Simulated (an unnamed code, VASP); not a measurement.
## InP: VASP beside the unnamed code

Aim: how closely do two programs agree when they are given the same cell, functional and k mesh? The cell is a member of a volume series, scaled by 0.985 from a relaxed one, so a pressure remains.

Calculated with the unnamed code; plane waves, with VASP 6.6.1 beside it; single point at LDA and single point at PBE with D3(BJ).

## 1. The structure

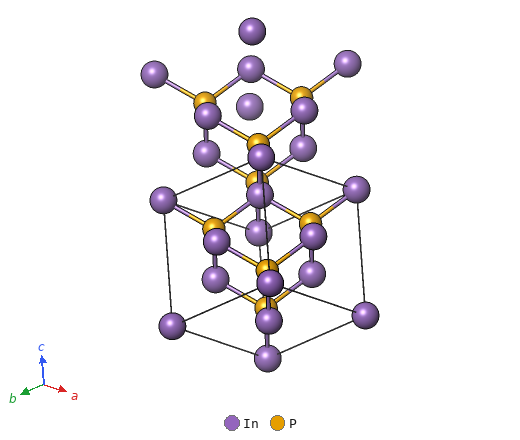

The starting structure, seen from a free direction (indium purple, phosphorus orange). 1×1×2 cells are drawn. This picture shows the conventional cell, with its axes. Bonds to atoms that aren't drawn are left out. Some periodic images of atoms are drawn too.

## 2. The unnamed code: single point, LDA

The unnamed code runs on its default PAW (the set named soft_2) files.

A single point gives forces, pressure and levels at one fixed geometry, so differences don't come from the geometry; what else differs is listed under the comparison.

Input file input.yaml:

```yaml
crystal:
  lattice:
    - [0.0, 2.89934587, 2.89934587]
    - [2.89934587, 0.0, 2.89934587]
    - [2.89934587, 2.89934587, 0.0]
  atoms:
    - { symbol: In, position: [0.0, 0.0, 0.0] }
    - { symbol: P, position: [0.75, 0.75, 0.75] }
hamiltonian:
  xc: lda
  pseudopotentials: { kind: paw }
kpoints:
  mp_grid: { grid: [6, 6, 6] }
scf:
  occupations: { method: gaussian, width: 0.03 }
  n_extra_bands: 4
output:
  forces: true
  stress: true
  eigenvalues: true
```

Launch:

```console
$ dft run input.yaml --threads 2 --pin off --max-ram 4608MiB --backend cpu --events-out ev --progress --plain --runs-dir out
```

Numbers of over 12 decimals in the logs are rounded to 6 here.

The log of the run:

```text
scf.n_extra_bands = 4 over 9 filled bands (N_el = 18.0): the run solves 13 bands
Engine: dft, aarch64-unknown-linux-gnu
Pseudopotentials: kind: paw
Pseudopotential: In, paw, valence charge 13, recommended cutoff 420 eV (normal), In.paw
Pseudopotential: P, paw, valence charge 5, recommended cutoff 420 eV (normal), P.paw
Functional definition: SPW92
  exchange = slater_x
  correlation = pw_c
Crystal: 2 atoms, lattice volume = 48.745 Å³
Basis set: ecut = 420 eV, 941 PW (Γ)
Bands: 13, of which v1, the nominal top of the filled ones, is band 9 counted from 1 (8 counted from 0)
Symmetry: 24 space group operations
Space group: F-43m (ITA 216), of the structure as read, at distance tolerance 3.7e-5 Å
k-points: 16 of 216 (time reversal used)
Non-local potential: In, projectors of the file, l = 0: 2, l = 1: 2, l = 2: 2, l = 3: 2
Non-local potential: P, projectors of the file, l = 0: 2, l = 1: 2, l = 2: 2
PAW form: soft (Blöchl's): semilocal exchange-correlation on the pseudo side does not see the compensation charge
PAW frozen core: In, regenerated for the run's functional, and the local potential with it (the file was generated under x = pbe(κ = 0.804, μ = 0.219515), c = pbe(β = 0.066725))
PAW frozen core: P, regenerated for the run's functional, and the local potential with it (the file was generated under x = pbe(κ = 0.804, μ = 0.219515), c = pbe(β = 0.066725))
PAW one-centre angular grid: In, 590 points (default); XC on 64 Gauss nodes
PAW one-centre angular grid: P, 110 points (default); XC on 64 Gauss nodes
Initial density: superposition of atomic densities (neutral atoms: chi_scale 0, normalization atom), corrected by the library's trained network
Initial wavefunctions: pseudopotential atomic-orbital guess
Functional: x = slater, c = lda
SCF iter   1: F=—  HF=-6183.546819 eV  |F-HF|=—  |Δ(HF+E_count)|=         —  Δρ=8.05e-3  dr2=3.09e-2  ethr=1.77e-3  ⟨swp⟩=6.2  Hψ=1392  notcnv=0
preconditioner: auto → none  [insulator: Δε(μ)=0.596 eV  Ē_g=14.715 eV  σ=0.030 eV  W_gap=1.00  n_scr=14 (ndim 8)  ℏωp=22.6 eV  f_vac=0.015  D(μ)=0.00/eV (n_scr^D=0)  ε∞_Penn≈3.4]
SCF iter   2: F=—  HF=-6183.536255 eV  |F-HF|=—  |Δ(HF+E_count)|=   1.06e-2  Δρ=2.53e-3  dr2=1.68e-3  ethr=1.72e-4  ⟨swp⟩=3.5  Hψ=530  notcnv=0
SCF iter   3: F=—  HF=-6183.535828 eV  |F-HF|=—  |Δ(HF+E_count)|=   4.28e-4  Δρ=7.73e-4  dr2=2.72e-4  ethr=9.34e-6  ⟨swp⟩=2.6  Hψ=425  notcnv=0
SCF iter   4: F=—  HF=-6183.535764 eV  |F-HF|=—  |Δ(HF+E_count)|=   6.33e-5  Δρ=2.48e-4  dr2=1.97e-5  ethr=1.51e-6  ⟨swp⟩=2.8  Hψ=347  notcnv=0
SCF iter   5: F=—  HF=-6183.535756 eV  |F-HF|=—  |Δ(HF+E_count)|=   8.12e-6  Δρ=2.40e-5  dr2=2.20e-7  ethr=1.09e-7  ⟨swp⟩=3.0  Hψ=383  notcnv=0
SCF iter   6: F=-6183.535756 eV  HF=-6183.535756 eV  |F-HF|=6.30e-10  |Δ(HF+E_count)|=   2.58e-9  Δρ=1.85e-6  dr2=1.18e-9  ethr=5.56e-10  ⟨swp⟩=7.0  Hψ=1013  notcnv=0
SCF 1 converged in 6 iterations: F = -6183.535756 eV  dr2 = 1.18e-9
  greatest PAW one-centre occupation: 0.982 electrons in one spin orbital (limit 2), on the In atom at site 0 (counted from 0), in its partial waves of l = 2
SCF converged after 6 iterations
Free energy (F): -6183.535756 eV
Harris-Foulkes:  -6183.535756 eV  (|F-HF|=6.30e-10)
Internal energy: -6183.535756 eV  (E = F + TS)
E sigma→0 (E₀):  -6183.535756 eV
Fermi energy:    7.492138 eV
--- Per-component energies (eV) ---
  E_band       = -50.906052
  E_kinetic    = 315.512616
  E_local      = -1383.435247  (includes V_loc(G=0)·N_el)
  E_nonlocal   = 405.837394
  E_hartree    = 543.238549
  E_xc         = -274.834395
  E_vxc        = -162.184512  (∫ρ·V_xc dr)
  E_paw        = -4556.431516  (= ΣΔE_a)
  E_vpaw       = -313.112980  (= ΣTr[D̂ρ^β])
  E_aug_tail   = 0.000029  (compensation charges beyond the density's cutoff)
  E_ewald      = -1233.825074
  E_core_change = 0.401888  (= ΣΔE_core)
  E_smearing   = -0.000000  (= −TS)
  E_closure    = 0.000000  (closes the sum)
  Σ components = -6183.535756   (vs F -6183.535756, Δ=0.00e0)
--- Forces (eV/Å), atoms counted from 1 ---
  atom   1  In    -0.00000000     0.00000000     0.00000000
  atom   2  P      0.00000000    -0.00000000    -0.00000000
  max |Σ_I F_I| component: 1.30e-16 eV/Å
--- Stress (GPa, compression-positive) ---
        1.064447       0.000000      -0.000000
       -0.000000       1.064447       0.000000
       -0.000000       0.000000       1.064447
  P = ⅓ Tr σ = 1.0644 GPa (10.644 kbar)
--- Band table (eV; the first three rows and the last of 16) ---
  k-point 0: bands = [... 5 lower, -4.6200, 7.1652, 7.1652, 7.1652, 7.8176, 11.1145, 11.1145, 11.1145]
  k-point 1: bands = [... 5 lower, -4.2873, 4.8881, 6.8350, 6.8350, 8.8952, 11.5585, 11.5775, 11.5776]
  k-point 2: bands = [... 5 lower, -3.4213, 2.3959, 6.3314, 6.3314, 8.7056, 11.9264, 11.9264, 13.3597]
  k-point 15: bands = [... 5 lower, -1.9774, 1.2559, 4.1754, 4.1804, 10.2963, 10.7142, 13.9032, 14.1557]
```

It took 0.81 s on 2 threads of Arm Neoverse V1, shared host; peak memory 0.28 GiB; 1.4 s of CPU time.

The column dr2 measures how far the density is from self-consistency, as an energy; F and HF (Harris–Foulkes) agree once it is small.

The run ends at a pressure of 1.06 GPa.

## 3. VASP: single point, LDA

The same cell, functional (in two slightly different forms), mesh and smearing now go to VASP, with its own data sets and cutoff.

Lines of VASP's logs that name or quote its potential files are left out.

The input asks for a relaxation, which ended at its first step since no free force or stress exceeded the threshold; so it serves as a single point.

Input file INCAR:

```
SYSTEM = InP
PREC = Accurate
ENCUT = 450
EDIFF = 1E-06
NELM = 100
ISMEAR = 0
SIGMA = 0.03
LREAL = .FALSE.
ALGO = Normal
GGA = CA
NBANDS = 15
LORBIT = 11
LWAVE = .FALSE.
LCHARG = .FALSE.
KPAR = 8
IBRION = 2
NSW = 30
ISIF = 4
EDIFFG = -0.01
```

Input file POSCAR:

```
InP
1.0
    0.0000000000      2.8993458661      2.8993458661
    2.8993458661      0.0000000000      2.8993458661
    2.8993458661      2.8993458661      0.0000000000
In P
1 1
Direct
    0.0000000000      0.0000000000      0.0000000000
    0.7500000000      0.7500000000      0.7500000000
```

Input file KPOINTS:

```
Automatic mesh
0
Gamma
6 6 6
0 0 0
```

Potentials, in the order of the species: In_d and P (LDA family, release 64).

Launch:

```console
$ mpirun -np 8 vasp_std
```

The log of the run:

```text
[banner, memory and clock lines left out]
running    8 mpi-ranks, on    1 nodes
 distrk:  each k-point on    1 cores,    8 groups
 distr:  one band on    1 cores,    1 groups

 POSCAR found type information on POSCAR InP
 POSCAR found :  2 types and       2 ions
|                                                                             |
|           W    W    AA    RRRRR   N    N  II  N    N   GGGG   !!!           |
|           W    W   A  A   R    R  NN   N  II  NN   N  G    G  !!!           |
|           W    W  A    A  R    R  N N  N  II  N N  N  G       !!!           |
|           W WW W  AAAAAA  RRRRR   N  N N  II  N  N N  G  GGG   !            |
|           WW  WW  A    A  R   R   N   NN  II  N   NN  G    G                |
|           W    W  A    A  R    R  N    N  II  N    N   GGGG   !!!           |
|                                                                             |
|     For optimal performance we recommend to set                             |
|       NCORE = 2 up to number-of-cores-per-socket                            |
|     NCORE specifies how many cores store one orbital (NPAR=cpu/NCORE).      |
|     This setting can greatly improve the performance of VASP for DFT.       |
|     The default, NCORE=1 might be grossly inefficient on modern             |
|     multi-core architectures or massively parallel machines. Do your        |
|     Unfortunately you need to use the default for GW and RPA                |
|     calculations (for HF NCORE is supported but not extensively tested      |
|     yet).                                                                   |
|                                                                             |

 LDA part: xc-table for (Slater(with rela. corr.)+CA(PZ))
 , standard interpolation
 POSCAR, INCAR and KPOINTS ok, starting setup
 FFT: planning ... GRIDC
 FFT: planning ... GRID_SOFT
 FFT: planning ... GRID
 WAVECAR not read
 entering main loop
       N       E                     dE             d eps       ncg     rms          rms(c)
DAV:   1     0.109560418055E+03    0.10956E+03   -0.77745E+03   488   0.120E+03
DAV:   2    -0.239330083307E+01   -0.11195E+03   -0.10800E+03   529   0.300E+02
DAV:   3    -0.990395605593E+01   -0.75107E+01   -0.74726E+01   606   0.795E+01
DAV:   4    -0.101037606520E+02   -0.19980E+00   -0.19971E+00   622   0.141E+01
DAV:   5    -0.101149008743E+02   -0.11140E-01   -0.11140E-01   717   0.290E+00    0.613E+00
DAV:   6    -0.970856058096E+01    0.40634E+00   -0.62006E-01   778   0.140E+01    0.368E+00
DAV:   7    -0.966267691527E+01    0.45884E-01   -0.16102E-01   681   0.347E+00    0.120E+00
DAV:   8    -0.965745222926E+01    0.52247E-02   -0.14968E-02   653   0.151E+00    0.437E-01
DAV:   9    -0.965719318800E+01    0.25904E-03   -0.12131E-03   655   0.416E-01    0.198E-01
DAV:  10    -0.965722425249E+01   -0.31064E-04   -0.16160E-04   762   0.152E-01    0.121E-01
DAV:  11    -0.965722765939E+01   -0.34069E-05   -0.33749E-05   741   0.968E-02    0.845E-02
DAV:  12    -0.965722501518E+01    0.26442E-05   -0.57499E-06   592   0.197E-02    0.144E-02
DAV:  13    -0.965722498706E+01    0.28120E-07   -0.44425E-07   394   0.382E-03
   1 F= -.96572250E+01 E0= -.96572250E+01  d E =-.965722E+01
 curvature:   0.00 expect dE= 0.000E+00 dE for cont linesearch  0.000E+00
 trial: gam= 0.00000 g(F)=  0.212E-46 g(S)=  0.394E-33 ort = 0.000E+00 (trialstep = 0.100E+01)
 search vector abs. value=  0.100E-09
 reached required accuracy - stopping structural energy minimisation
```

Parts of OUTCAR (step 3):

```text
ion  position               nearest neighbor table
   1  0.000  0.000  0.000-   2 2.51   2 2.51   2 2.51   2 2.51
   2  0.750  0.750  0.750-   1 2.51   1 2.51   1 2.51   1 2.51

  LATTYP: Found a face centered cubic cell.
 ALAT       =     5.7986917322

 Subroutine GETGRP returns: Found 24 space group operations
 (whereof 24 operations were pure point group operations)

The static configuration has the point symmetry T_d .

 Found     16 irreducible k-points:

   k-points           NKPTS =     16   k-points in BZ     NKDIM =     16   number of bands    NBANDS=     15

   dimension x,y,z NGX =    28 NGY =   28 NGZ =   28
   dimension x,y,z NGXF=    56 NGYF=   56 NGZF=   56

   ENCUT  =  450.0 eV  33.07 Ry    5.75 a.u.   7.09  7.09  7.09*2*pi/ulx,y,z

   NELECT =      18.0000    total number of electrons

 k-points in reciprocal lattice and weights: Automatic mesh
   0.00000000  0.00000000  0.00000000       0.005
   0.16666667  0.00000000  0.00000000       0.037
   0.33333333  0.00000000  0.00000000       0.037
   0.50000000  0.00000000  0.00000000       0.019
   0.16666667  0.16666667  0.00000000       0.028
   0.33333333  0.16666667  0.00000000       0.111
   0.50000000  0.16666667  0.00000000       0.111
  -0.33333333  0.16666667  0.00000000       0.111
  -0.16666667  0.16666667  0.00000000       0.056
[...]
-0.33333333  0.33333333  0.16666667       0.111
  -0.33333333  0.50000000  0.16666667       0.056

 average (electrostatic) potential at core
       1 -94.9196       2 -83.6648

 E-fermi :   5.5211

 k-point     1 :       0.0000    0.0000    0.0000
  band No.  band energies     occupation
    ...
      5      -8.7190      2.00000
      6      -6.3953      2.00000
      7       5.3772      2.00000
      8       5.3772      2.00000
      9       5.3772      2.00000
     10       6.0582      0.00000
     11       9.3324      0.00000
     12       9.3324      0.00000
     13       9.3324      0.00000
     14      13.8081      0.00000
    ...

 k-point     2 :       0.1667    0.0000    0.0000
  band No.  band energies     occupation
    ...
      5      -8.7186      2.00000
      6      -6.0628      2.00000
      7       3.1101      2.00000
      8       5.0470      2.00000
      9       5.0470      2.00000
     10       7.1259      0.00000
     11       9.7775      0.00000
     12       9.7962      0.00000
     13       9.7962      0.00000
     14      13.9649      0.00000
    ...

 k-point     3 :       0.3333    0.0000    0.0000
  band No.  band energies     occupation
    ...
      5      -8.7113      2.00000
      6      -5.1969      2.00000
      7       0.6173      2.00000
      8       4.5435      2.00000
      9       4.5435      2.00000
     10       6.9364      0.00000
     11      10.1439      0.00000
     12      10.1439      0.00000
     13      11.5743      0.00000
     14      14.0994      0.00000
    ...

  Total        0.3402793      0.3402793      0.3402793      0.0000000      0.0000000      0.0000000
  in kB       11.1844862     11.1844862     11.1844862      0.0000000      0.0000000      0.0000000
  external PRESSURE =      11.1844862 kB  Pullay stress =       0.0000000 kB

  energy-cutoff  :      450.00
  volume of cell :       48.74
      direct lattice vectors                 reciprocal lattice vectors
     0.000000000  2.899345866  2.899345866    -0.172452692  0.172452692  0.172452692
     2.899345866  0.000000000  2.899345866     0.172452692 -0.172452692  0.172452692
     2.899345866  2.899345866  0.000000000     0.172452692  0.172452692 -0.172452692

 POSITION                                       TOTAL-FORCE (eV/Angst)
 -----------------------------------------------------------------------------------
      0.00000      0.00000      0.00000         0.000000      0.000000      0.000000
      4.34902      4.34902      4.34902        -0.000000     -0.000000     -0.000000
 -----------------------------------------------------------------------------------
    total drift:                                0.000000      0.000000      0.000000

  FREE ENERGIE OF THE ION-ELECTRON SYSTEM (eV)
  ---------------------------------------------------
  free  energy   TOTEN  =        -9.6572249871 eV

  energy  without entropy=       -9.6572249871  energy(sigma->0) =       -9.65722499

 reached required accuracy - stopping structural energy minimisation

 total charge
# of ion       s       p       d       tot
------------------------------------------
    1        0.845   0.820   9.902  11.566
    2        1.031   1.506   0.000   2.537
--------------------------------------------------
tot          1.876   2.326   9.902  14.103

[... 3 further parts left out ...]
```

## 4. Side by side

Known differences besides the PAW data sets themselves: the two LDA forms differ slightly; the cutoff is 420 eV in the unnamed code and 450 eV in VASP; the unnamed code makes its cores anew for this functional, VASP keeps those of its LDA data sets. Total energies have different zeros and are not compared.

Both answers:

| quantity | unnamed code | VASP | difference |
| --- | --- | --- | --- |
| pressure (GPa) | 1.06 | 1.12 | -0.05 |
| gap on the k mesh (eV) | 0.652 | 0.681 | -0.029 |

The unnamed code's pressure holds a Pulay correction of 0.04 GPa; VASP's holds none.

## 5. Further runs

An all-electron run, which needs no data sets, serves as referee.

| run | difference in gap on the k mesh (eV) |
| --- | --- |
| as above | -0.029 |
| unnamed code's all-electron LAPW method | -0.031 |

The further unnamed-code run took 4.8 s on 2 threads of Arm Neoverse V1, shared host.

## 6. The unnamed code: single point, LDA

A single point gives forces, pressure and levels at one fixed geometry, so differences don't come from the geometry; what else differs is listed under the comparison. The cell compared in this pair holds 50.23 Å³, against 48.75 Å³ for the pair before.

The cell is a member of a volume series, scaled by 1.015 from a relaxed one, so a pressure remains.

input.yaml, the sections that differ from step 2:

```yaml
crystal:
  lattice:
    - [0.0, 2.92848697, 2.92848697]
    - [2.92848697, 0.0, 2.92848697]
    - [2.92848697, 2.92848697, 0.0]
  atoms:
    - { symbol: In, position: [0.0, 0.0, 0.0] }
    - { symbol: P, position: [0.75, 0.75, 0.75] }
output:
  forces: true
  stress: true
  eigenvalues: true
  write_density: true
  write_potential: true
  elf: true
  volumetric_format: npy
# hamiltonian, kpoints, scf: as in step 2
```

Launch:

```console
$ dft run input.yaml --threads 2 --pin off --max-ram 4608MiB --backend cpu --events-out ev --progress --plain --runs-dir out
```

The log of the run:

```text
[...]
Crystal: 2 atoms, lattice volume = 50.230 Å³
Basis set: ecut = 420 eV, 941 PW (Γ)
Bands: 13, of which v1, the nominal top of the filled ones, is band 9 counted from 1 (8 counted from 0)
Symmetry: 24 space group operations
[...]
k-points: 16 of 216 (time reversal used)
[...]
--- Band table (eV; the first three rows and the last of 16) ---
  k-point 0: bands = [... 5 lower, -4.7977, 6.7758, 6.7758, 6.7758, 7.2654, 10.7280, 10.7280, 10.7280]
  k-point 1: bands = [... 5 lower, -4.4806, 4.5127, 6.4617, 6.4617, 8.4024, 11.1216, 11.1746, 11.1746]
  k-point 2: bands = [... 5 lower, -3.6581, 2.1097, 5.9795, 5.9795, 8.2407, 11.5247, 11.5247, 12.8749]
  k-point 15: bands = [... 5 lower, -2.3012, 0.9947, 3.9089, 3.9229, 9.9157, 10.2701, 13.4240, 13.6955]
[key lines of the parts left out:]
SCF converged after 6 iterations
Free energy (F): -6183.535410 eV
Fermi energy:    7.021603 eV
P = ⅓ Tr σ = -1.0766 GPa (-10.766 kbar)
```

Elapsed: 1 s, on 2 threads; peak memory 0.29 GiB.

The run ends at a pressure of -1.08 GPa.

## 7. VASP: single point, LDA

The same cell, functional (in two slightly different forms), mesh and smearing now go to VASP, with its own data sets and cutoff.

The input asks for a relaxation, which ended at its first step since no free force or stress exceeded the threshold; so it serves as a single point.

INCAR is that of step 3.

Input file POSCAR:

```
InP
1.0
    0.0000000000      2.9284869731      2.9284869731
    2.9284869731      0.0000000000      2.9284869731
    2.9284869731      2.9284869731      0.0000000000
In P
1 1
Direct
    0.0000000000      0.0000000000      0.0000000000
    0.7500000000      0.7500000000      0.7500000000
```

KPOINTS is that of step 3.

Launch:

```console
$ mpirun -np 8 vasp_std
```

The log of the run:

```text
[banner, memory and clock lines left out]
running    8 mpi-ranks, on    1 nodes
[...]
[... a notice as in an earlier step ...]

 LDA part: xc-table for (Slater(with rela. corr.)+CA(PZ))
 , standard interpolation
 POSCAR, INCAR and KPOINTS ok, starting setup
[...]
entering main loop
       N       E                     dE             d eps       ncg     rms          rms(c)
DAV:   1     0.104600538726E+03    0.10460E+03   -0.77709E+03   494   0.122E+03
DAV:   2    -0.291171398467E+01   -0.10751E+03   -0.10311E+03   529   0.293E+02
DAV:   3    -0.989952114047E+01   -0.69878E+01   -0.69550E+01   606   0.755E+01
DAV:   4    -0.100920819332E+02   -0.19256E+00   -0.19249E+00   610   0.139E+01
[...]
DAV:  11    -0.965767706882E+01   -0.47058E-05   -0.26913E-05   776   0.819E-02    0.646E-02
DAV:  12    -0.965767462510E+01    0.24437E-05   -0.50567E-06   578   0.209E-02    0.120E-02
DAV:  13    -0.965767459685E+01    0.28254E-07   -0.37815E-07   422   0.355E-03
   1 F= -.96576746E+01 E0= -.96576746E+01  d E =-.965767E+01
[...]
reached required accuracy - stopping structural energy minimisation
```

Parts of OUTCAR (step 7):

```text
  Total       -0.3216561     -0.3216561     -0.3216561     -0.0000000     -0.0000000     -0.0000000
  in kB      -10.2598845    -10.2598845    -10.2598845     -0.0000000     -0.0000000     -0.0000000
  external PRESSURE =     -10.2598845 kB  Pullay stress =       0.0000000 kB

 POSITION                                       TOTAL-FORCE (eV/Angst)
 -----------------------------------------------------------------------------------
      0.00000      0.00000      0.00000        -0.000000     -0.000000     -0.000000
      4.39273      4.39273      4.39273         0.000000      0.000000      0.000000
 -----------------------------------------------------------------------------------
    total drift:                               -0.000000     -0.000000      0.000000

  FREE ENERGIE OF THE ION-ELECTRON SYSTEM (eV)
  ---------------------------------------------------
  free  energy   TOTEN  =        -9.6576745969 eV

  energy  without entropy=       -9.6576745969  energy(sigma->0) =       -9.65767460

[... 2 parts as in an earlier step ...]

[... 2 further parts left out ...]
[key lines of the parts left out:]
E-fermi :   5.2464
```

## 8. Comparison

Both answers:

| quantity | unnamed code | VASP | difference |
| --- | --- | --- | --- |
| pressure (GPa) | -1.08 | -1.03 | -0.05 |
| gap on the k mesh (eV) | 0.490 | 0.518 | -0.029 |

The unnamed code's pressure holds a Pulay correction of 0.04 GPa; VASP's holds none.

(Part 1 of 2 ends here.)

[Lines on the potential files, build, host, timing and source positions are cut from VASP's logs without a mark.]

[Logs are printed without paths, hosts, clocks, repeated set-up lines and the standing remarks that a program may print on its own settings, such as how far it seeks lower states.]

[Hosts, paths, dates, database ids (printed as entryN), source tags and the programs' standing remarks are cut or masked in the printed files.]
